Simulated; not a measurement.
# NaCl: a phonon dispersion with imaginary modes

NaCl in the cubic space group Pm3̄m, with a = 3.369 Å. The plot shows phonons computed with LDA from force constants that density-functional perturbation theory gave on 4 × 4 × 4 wavevectors.

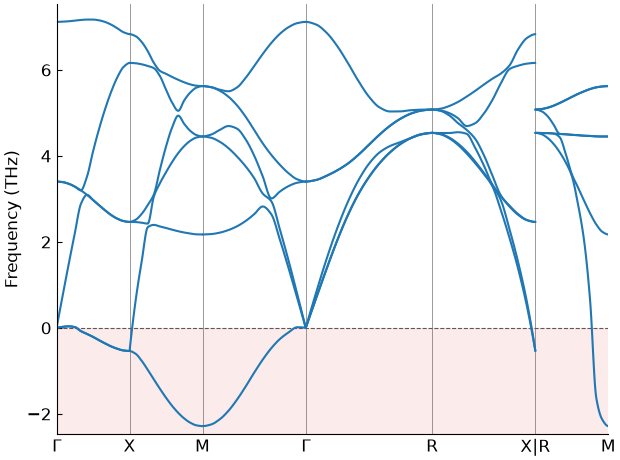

What lies below zero in the plot are imaginary frequencies. Two branches dip below zero; the softest mode has 2.28i THz, at M. A static lattice of this kind isn't a minimum of the energy with LDA: displacing the atoms along the softest mode lowers it. In it Cl has 100 % of the kinetic energy. Interpolated over the whole Brillouin zone, roughly 5 % of the modes are imaginary. Vibrations at finite temperature, which this calculation leaves out, can still hold such a structure together.

NaCl normally takes another structure (Fm3̄m).

Run time: 6.2 min on 2 threads of Arm Neoverse V2, shared host (DFPT phonons, LDA, NaCl, 2 atoms, k-mesh 8×8×8, cutoff 1197.3 eV, q-mesh 4×4×4).
